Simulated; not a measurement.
# Sr: Ca on the Sr sites, part 2 of 3

Do Sr and Ca mix on the Sr sites of Sr? Both end members and a few ordered cells of 4 atoms are relaxed.

DFT PBEsol, scalar-relativistic, plane waves, PAW.

## 6. Changed: ecutrho_ratio 8

The COD cell was measured well above room temperature, so it is larger than a cold one.

input.yaml

```yaml
crystal:
  lattice:
    - [0.0, -4.6699047914, 4.6699047914]
    - [-4.6699047914, 0.0, 4.6699047914]
    - [-4.6699047914, -4.6699047914, 0.0]
  atoms:
    - { symbol: Sr, position: [0.75, 0.75, 0.75] }
    - { symbol: Sr, position: [0.5, 0.5, 0.5] }
    - { symbol: Sr, position: [0.25, 0.25, 0.25] }
    - { symbol: Sr, position: [0.0, 0.0, 0.0] }
basis:
  ecutwfc: 420
  ecutrho_ratio: 8
kpoints:
  mp_grid: { grid: [8, 8, 8] }
hamiltonian:
  xc: pbesol
scf:
  occupations: { method: gaussian, width: 0.1 }
output:
  forces: true
  eigenvalues: true
  stress: true
```

Command:

```console
> dft run input.yaml --threads 1 --pin off --max-ram 2560MiB --backend cpu --events-out ev --progress --plain --runs-dir out
```

The log of the run (excerpt; [...] marks lines left out):

```text
Warning: RAYON_NUM_THREADS=1 ignored (pool sized by the plan → 1); use --threads N
[...]
Pseudopotentials: kind: paw
Pseudopotential: Sr, paw, valence charge 10, recommended cutoff 420 eV (normal), Sr.paw
Functional definition: PBEsol
[...]
Crystal: 4 atoms, lattice volume = 203.683 Å³
Basis set: ecut = 420 eV, 3943 PW (Γ), exchange–correlation on 128×128×128 points (8 copies of the dense FFT grid, shifted against one another)
[...]
  atom   1  Sr    -0.00000000     0.00000000    -0.00000000
  atom   2  Sr     0.00000000     0.00000000     0.00000000
  atom   3  Sr    -0.00000000     0.00000000    -0.00000000
  atom   4  Sr    -0.00000000    -0.00000000     0.00000000
[...]
--- Stress (GPa, compression-positive) ---
        0.011073       0.000000       0.000000
       -0.000000       0.011073       0.000000
        0.000000      -0.000000       0.011073
  P = ⅓ Tr σ = 0.0111 GPa (0.111 kbar)
--- Band table (eV; the first three rows and the last of 29) ---
[... band rows left out ...]
[...]
```

Wall time 5.3 s (1 thread of Intel Xeon 6975P-C (Granite Rapids), shared host); peak memory 0.64 GiB.

| run | ending | energy change | pressure (GPa) | gap (eV) | force (eV/Å) | cycles | time |
| --- | --- | --- | --- | --- | --- | --- | --- |
| step 5 | converged | 0 | 0.0 | 0.00 | 0.00 | - | 8 s |
| variant | converged | 0.0 meV/atom | 0.0 | 0.00 | 0.00 | 6 | 5.3 s |

The changed input (numerical grids) leaves the energy the same to the digits printed.

## 7. End member Ca in the supercell

input.yaml

```yaml
crystal:
  lattice:
    - [0.0, -4.322378904, 4.322378904]
    - [-4.322378904, 0.0, 4.322378904]
    - [-4.322378904, -4.322378904, 0.0]
  atoms:
    - { symbol: Ca, position: [0.75, 0.75, 0.75] }
    - { symbol: Ca, position: [0.5, 0.5, 0.5] }
    - { symbol: Ca, position: [0.25, 0.25, 0.25] }
    - { symbol: Ca, position: [0.0, 0.0, 0.0] }
basis:
  ecutwfc: 420
kpoints:
  mp_grid: { grid: [8, 8, 8] }
hamiltonian:
  xc: pbesol
scf:
  occupations: { method: gaussian, width: 0.1 }
output:
  forces: true
  stress: true
  eigenvalues: true
  write_density: true
  write_potential: true
  elf: true
  volumetric_format: npy
relax:
  adjacent_minimum: "off"
  f_tol: 0.015
  max_steps: 60
  cell: { stress_tol: 0.15 }
```

Command:

```console
> dft run input.yaml --threads 1 --pin off --max-ram 2560MiB --backend cpu --events-out ev --progress --plain --runs-dir out
```

The log of the run:

```text
Warning: RAYON_NUM_THREADS=1 ignored (pool sized by the plan → 1); use --threads N
[... 6 set-up lines as earlier in the session ...]
Crystal: 4 atoms, lattice volume = 161.510 Å³
Basis set: ecut = 420 eV, 3143 PW (Γ), exchange–correlation on 90×90×90 points (8 copies of the dense FFT grid, shifted against one another)
Bands: 24, of which v1, the nominal top of the filled ones, is band 20 counted from 1 (19 counted from 0)
Symmetry: 192 space group operations
Space group: Im-3m (ITA 229), of the structure as read, at distance tolerance 5.4e-5 Å
k-points: 29 of 512
[... 7 set-up lines as earlier in the session ...]
SCF iter   1: F=—  HF=-7174.879000 eV  |F-HF|=—  |Δ(HF+E_count)|=         —  Δρ=2.33e-3  dr2=7.52e-3  ethr=1.77e-3  ⟨swp⟩=7.5  Hψ=3210  notcnv=0
preconditioner: auto → Kerker (q_TF=auto, 2.162 Å⁻¹)  [metal: Δε(μ)=0.010 eV  Ē_g=2.013 eV  σ=0.100 eV  W_gap=0.06  n_scr=26 (ndim 8)  ℏωp=8.3 eV  f_vac=0.000  D(μ)=7.91/eV (n_scr^D=64)]
SCF iter   2: F=—  HF=-7174.878219 eV  |F-HF|=—  |Δ(HF+E_count)|=   7.81e-4  Δρ=1.06e-3  dr2=1.44e-3  ethr=1.88e-5  ⟨swp⟩=2.9  Hψ=1564  notcnv=0
SCF iter   3: F=—  HF=-7174.877861 eV  |F-HF|=—  |Δ(HF+E_count)|=   3.59e-4  Δρ=2.22e-4  dr2=5.50e-5  ethr=3.59e-6  ⟨swp⟩=2.2  Hψ=1214  notcnv=0
SCF iter   4: F=—  HF=-7174.877965 eV  |F-HF|=—  |Δ(HF+E_count)|=   1.05e-4  Δρ=2.95e-5  dr2=8.79e-7  ethr=1.37e-7  ⟨swp⟩=2.6  Hψ=1315  notcnv=0
iter 5 did not close the SCF: its close was put off for the readings that it lacked (scf_convergence_deferred on its scf_iter line)
SCF iter   5: F=-7174.877965 eV  HF=-7174.877965 eV  |F-HF|=1.74e-8  |Δ(HF+E_count)|=   1.15e-7  Δρ=7.02e-6  dr2=9.95e-8  ethr=2.20e-9  ⟨swp⟩=2.0  Hψ=1295  notcnv=0
SCF iter   6: F=-7174.877965 eV  HF=-7174.877965 eV  |F-HF|=7.24e-10  |Δ(HF+E_count)|=   2.65e-8  Δρ=1.34e-6  dr2=4.68e-9  ethr=2.49e-10  ⟨swp⟩=7.1  Hψ=4371  notcnv=0
the search or the solves at the SCF's close seem to have found levels that the self-consistency loop had missed (the run counts 1). By its estimate they hold under 1e-12 electrons; where the run keeps them, the occupations were computed again with them
SCF 1 converged in 6 iterations: F = -7174.877965 eV  dr2 = 4.68e-9
relax step   1: F+E_penalty+E_count = -7174.87796550 eV  Δ(F+E_penalty+E_count) = +0.000e0 eV  max|allowed force component| = 1.505e-28 eV/Å  Δτ_max = 0.0000 Å  P = +0.027 GPa  Ω = 161.510 Å³  (6 SCF iters, dr2 threshold 1.00e-7 eV, accepted)
Initial density: handed on by an earlier stage of this run
Initial wavefunctions: pseudopotential atomic-orbital guess (no wavefunctions were taken with the density)
iter 1 solved again at ethr=1.26e-7 eV; its pass at ethr=3.10e-3 eV (dr2=5.05e-5 eV) is discarded
SCF iter   1: F=—  HF=-7174.877855 eV  |F-HF|=—  |Δ(HF+E_count)|=         —  Δρ=1.42e-6  dr2=3.74e-9  ethr=1.26e-7  ⟨swp⟩=3.6  Hψ=5116  notcnv=0
eigensolver tolerance schedule: the retry pair's looser diagonalisation over-reported the residual by 13486.90 of it (diagonalisation noise at 1.22 of the residual, at the tolerance the schedule requests for it); recorded, not acted on — ethr = c·dr2/N_el stays at c = 1.0e-1
preconditioner: auto → Kerker (q_TF=auto, 2.162 Å⁻¹)  [metal: Δε(μ)=0.014 eV  Ē_g=2.001 eV  σ=0.100 eV  W_gap=0.08  n_scr=26 (ndim 8)  ℏωp=8.3 eV  f_vac=0.000  D(μ)=7.92/eV (n_scr^D=64)]
SCF iter   2: F=—  HF=-7174.877965 eV  |F-HF|=—  |Δ(HF+E_count)|=   1.11e-4  Δρ=1.02e-6  dr2=2.88e-9  ethr=9.35e-12  ⟨swp⟩=3.3  Hψ=1749  notcnv=0
SCF iter   3: F=—  HF=-7174.877965 eV  |F-HF|=—  |Δ(HF+E_count)|=  2.97e-10  Δρ=5.53e-7  dr2=8.08e-10  ethr=7.19e-12  ⟨swp⟩=2.3  Hψ=1019  notcnv=0
SCF iter   4: F=-7174.877965 eV  HF=-7174.877965 eV  |F-HF|=7.64e-11  |Δ(HF+E_count)|=  1.18e-11  Δρ=2.59e-7  dr2=7.78e-11  ethr=1.00e-12  ⟨swp⟩=5.2  Hψ=3661  notcnv=0
the search or the solves at the SCF's close seem to have found levels that the self-consistency loop had missed (the run counts 1). By its estimate they hold under 1e-12 electrons; where the run keeps them, the occupations were computed again with them
SCF 2 converged in 4 iterations: F = -7174.877965 eV  dr2 = 7.78e-11
relax step   2: F+E_penalty+E_count = -7174.87796550 eV  Δ(F+E_penalty+E_count) = -5.257e-10 eV  max|allowed force component| = 1.491e-28 eV/Å  Δτ_max = 0.0000 Å  P = +0.027 GPa  Ω = 161.510 Å³  stress off target by 2.73e-2 GPa  SCF on the basis re-selected at this cell (its energy is not comparable with the rows above)  (4 SCF iters)
basis re-selected at this cell: Δ(F+E_penalty+E_count) = -5.257e-10 eV, ΔP = -0.000 GPa vs the last step (what re-selecting the basis moved, of the pressure what is left beyond the Pulay correction that the steps carried, after the strain that the cell walked since its last selection, with what the two solves' SCF thresholds leave and, on support functions, any second-order correction that the steps lacked; it is no measure of the basis error at this ecutwfc). This SCF's stress stands 2.73e-2 GPa from its target on what of the cell is left free (relax.cell.stress_tol is 1.50e-1 GPa) and its largest allowed force component is 1.49e-28 eV/Å (relax.f_tol is 1.50e-2 eV/Å): within both
SCF converged after 4 iterations
Free energy (F): -7174.877965 eV
Harris-Foulkes:  -7174.877965 eV  (|F-HF|=7.64e-11)
Internal energy: -7174.838362 eV  (E = F + TS)
E sigma→0 (E₀):  -7174.858164 eV
Entropy (-TS):   -0.039603 eV (-9.901 meV/atom)
Fermi energy:    5.238590 eV
--- Per-component energies (eV) ---
  E_band       = -684.102585
  E_kinetic    = 1102.554188
  E_local      = -3342.543542  (includes V_loc(G=0)·N_el)
  E_nonlocal   = 258.971209
  E_hartree    = 1114.728671
  E_xc         = -537.347899
  E_vxc        = -673.276100  (∫ρ·V_xc dr)
  E_paw        = -3346.915489  (= ΣΔE_a)
  E_vpaw       = -259.265109  (= ΣTr[D̂ρ^β])
  E_aug_tail   = -0.000023  (compensation charges beyond the density's cutoff)
  E_ewald      = -2424.760654
  E_core_change = 0.475177  (= ΣΔE_core)
  E_smearing   = -0.039603  (= −TS)
  E_closure    = 0.000000  (closes the sum)
  Σ components = -7174.877965   (vs F -7174.877965, Δ=0.00e0)
--- Forces (eV/Å), atoms counted from 1 ---
  atom   1  Ca    -0.00000000    -0.00000000     0.00000000
  atom   2  Ca    -0.00000000     0.00000000    -0.00000000
  atom   3  Ca    -0.00000000    -0.00000000     0.00000000
  atom   4  Ca     0.00000000     0.00000000     0.00000000
  max |Σ_I F_I| component: 4.35e-28 eV/Å
--- Stress (GPa, compression-positive) ---
        0.027266      -0.000000       0.000000
       -0.000000       0.027266       0.000000
        0.000000      -0.000000       0.027266
  P = ⅓ Tr σ = 0.0273 GPa (0.273 kbar)
--- Band table (eV; the first three rows and the last of 29) ---
  k-point 0: bands = ["-36.5516", "-36.5318", "-36.5318", "-36.5188", "-17.6577", "-17.6577", "-17.6577", "-17.6195", "-17.6195", "-17.6195", "-17.6195", "-17.6195", "-17.6195", "-17.5377", "-17.5377", "-17.5377", "1.0794", "5.2329", "5.2329", "5.5782", "5.5782", "5.5782", "5.5782", "5.5782"]
  k-point 1: bands = ["-36.5505", "-36.5320", "-36.5318", "-36.5196", "-17.6582", "-17.6582", "-17.6497", "-17.6490", "-17.6348", "-17.6348", "-17.6025", "-17.6025", "-17.5877", "-17.5484", "-17.5388", "-17.5388", "1.1895", "5.1288", "5.2517", "5.2517", "5.4875", "5.4875", "5.6431", "5.7241"]
  k-point 2: bands = ["-36.5476", "-36.5332", "-36.5314", "-36.5218", "-17.6677", "-17.6595", "-17.6595", "-17.6471", "-17.6471", "-17.6259", "-17.5856", "-17.5856", "-17.5769", "-17.5649", "-17.5423", "-17.5423", "1.5131", "4.3650", "5.2981", "5.2981", "5.4371", "5.4371", "5.6026", "5.9376"]
  k-point 28: bands = ["-36.5335", "-36.5335", "-36.5335", "-36.5335", "-17.6756", "-17.6756", "-17.6756", "-17.6756", "-17.5947", "-17.5947", "-17.5947", "-17.5947", "-17.5562", "-17.5562", "-17.5562", "-17.5562", "3.6084", "3.6084", "3.6084", "3.6084", "5.9735", "5.9735", "5.9735", "5.9735"]
--- Relaxed structure (1 steps of the walk, 1 accepted, 1 SCFs on fresh bases) ---
  F+E_penalty+E_count = -7174.87796550 eV   max|allowed force component| = 1.491e-28 eV/Å   (the final SCF, on the basis selected at the relaxed cell)
  cell:  # Å, volume = 161.5097 Å³
    - [0.0, -4.322378904, 4.322378904]
    - [-4.322378904, 0.0, 4.322378904]
    - [-4.322378904, -4.322378904, 0.0]
  atoms:
    - { symbol: Ca, position: [0.7499999999999999, 0.7499999999999999, 0.7499999999999999] }
    - { symbol: Ca, position: [0.5, 0.5, 0.5] }
    - { symbol: Ca, position: [0.25, 0.25, 0.25] }
    - { symbol: Ca, position: [0.0, 0.0, -0.0] }
```

It took 9 s on 1 thread of Intel Xeon 6975P-C (Granite Rapids), shared host; peak memory 0.47 GiB.

The steps of the relaxation:

| step | E - E(step 1) (eV/cell) | largest force component (eV/Å) | pressure (GPa) | volume (Å³) |
| --- | --- | --- | --- | --- |
| 1 | 0.0000 | 0.0000 | 0.03 | 161.51 |
| 2 | 0.0000 | 0.0000 | 0.03 | 161.51 |

Step 1 is the start. Step 2 repeats the geometry before it on a plane-wave basis chosen anew for that cell, so its energy need not be comparable with the rows above.

|  | before | after | change |
| --- | --- | --- | --- |
| a (Å) | 6.113 | 6.113 | 0.0 % |
| b (Å) | 6.113 | 6.113 | 0.0 % |
| c (Å) | 6.113 | 6.113 | 0.0 % |
| volume (Å³/atom) | 40.38 | 40.38 | 0.0 % |
| shortest distance (Å) | 3.743 | 3.743 | 0.0 % |
| space group (0.01 Å) | Im-3m | Im-3m | same |

The run keeps the 192 symmetry operations of the start, so it could not have lowered the symmetry.

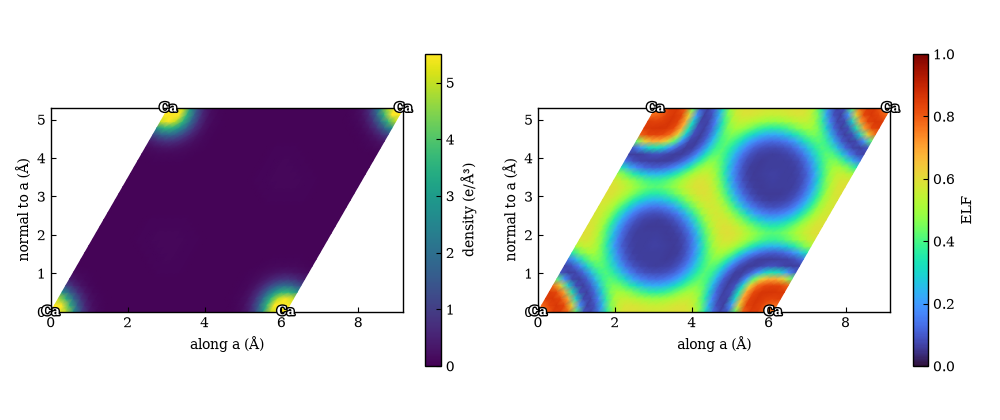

Density (left) and ELF (right) in a lattice plane of the grid's cell (edges 6.11 and 6.11 Å, at 0.000 of the third edge), which holds Ca. Only atoms in the plane are labelled; the density scale stops at 5.50 e/Å³. Both are smooth fields of the valence electrons: close to the nuclei they are not physical.

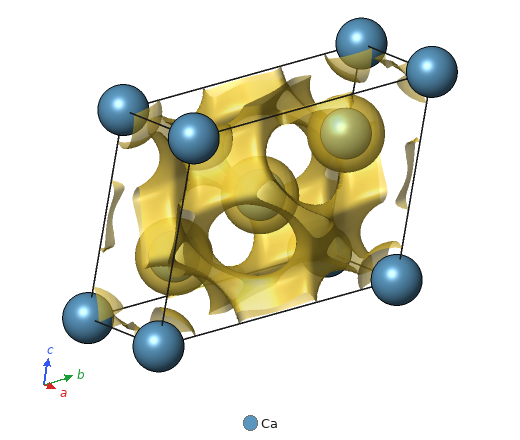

Surface of ELF = 0.55, drawn in one cell.

Maxima of ELF outside the ion cores: 0.61 between the atoms, 2.4 Å from Ca.

## 8. 2 of 4 sites taken by Ca (atoms 2 3)

input.yaml

```yaml
crystal:
  lattice:
    - [0.0, -4.4961418477, 4.4961418477]
    - [-4.4961418477, 0.0, 4.4961418477]
    - [-4.4961418477, -4.4961418477, 0.0]
  atoms:
    - { symbol: Sr, position: [0.75, 0.75, 0.75] }
    - { symbol: Ca, position: [0.5, 0.5, 0.5] }
    - { symbol: Ca, position: [0.25, 0.25, 0.25] }
    - { symbol: Sr, position: [0.0, 0.0, 0.0] }
basis:
  ecutwfc: 420
kpoints:
  mp_grid: { grid: [8, 8, 8] }
hamiltonian:
  xc: pbesol
scf:
  occupations: { method: gaussian, width: 0.1 }
output:
  forces: true
  stress: true
  eigenvalues: true
relax:
  adjacent_minimum: "off"
  f_tol: 0.015
  max_steps: 60
  cell: { stress_tol: 0.15 }
```

Command:

```console
> dft run input.yaml --threads 1 --pin off --max-ram 2560MiB --backend cpu --events-out ev --progress --plain --runs-dir out
```

The log of the run (excerpt; [...] marks lines left out):

```text
Warning: RAYON_NUM_THREADS=1 ignored (pool sized by the plan → 1); use --threads N
[...]
[... 4 set-up lines as earlier in the session ...]
[...]
Crystal: 4 atoms, lattice volume = 181.782 Å³
[...]
  cell:  # Å, volume = 181.7816 Å³
    - [0.0, -4.4961418477, 4.4961418477]
    - [-4.4961418477, 0.0, 4.4961418477]
    - [-4.4961418477, -4.4961418477, 0.0]
  atoms:
    - { symbol: Sr, position: [0.75, 0.75, 0.75] }
    - { symbol: Ca, position: [0.49999999999999994, 0.49999999999999994, 0.49999999999999994] }
    - { symbol: Ca, position: [0.24999999999999997, 0.24999999999999997, 0.24999999999999997] }
    - { symbol: Sr, position: [0.0, 0.0, -0.0] }
```

Wall time 8.7 s (1 thread of Intel Xeon 6975P-C (Granite Rapids), shared host); peak memory 0.51 GiB.

The steps of the relaxation:

| step | E - E(step 1) (eV/cell) | largest force component (eV/Å) | pressure (GPa) | volume (Å³) |
| --- | --- | --- | --- | --- |
| 1 | 0.0000 | 0.0000 | -0.05 | 181.78 |
| 2 | 0.0000 | 0.0000 | -0.05 | 181.78 |

Step 1 is the start. Step 2 repeats the geometry before it on a plane-wave basis chosen anew for that cell, so its energy need not be comparable with the rows above.

Lengths and angles in the start's conventional setting:

|  | before | after | change |
| --- | --- | --- | --- |
| a (Å) | 8.992 | 8.992 | 0.0 % |
| b (Å) | 8.992 | 8.992 | 0.0 % |
| c (Å) | 8.992 | 8.992 | 0.0 % |
| volume (Å³/atom) | 45.45 | 45.45 | 0.0 % |
| shortest distance (Å) | 3.894 | 3.894 | 0.0 % |
| space group (0.01 Å) | Fd-3m | Fd-3m | same |

The run keeps the 48 symmetry operations of the start, so it could not have lowered the symmetry.

(Continued in part 3 of 3.)
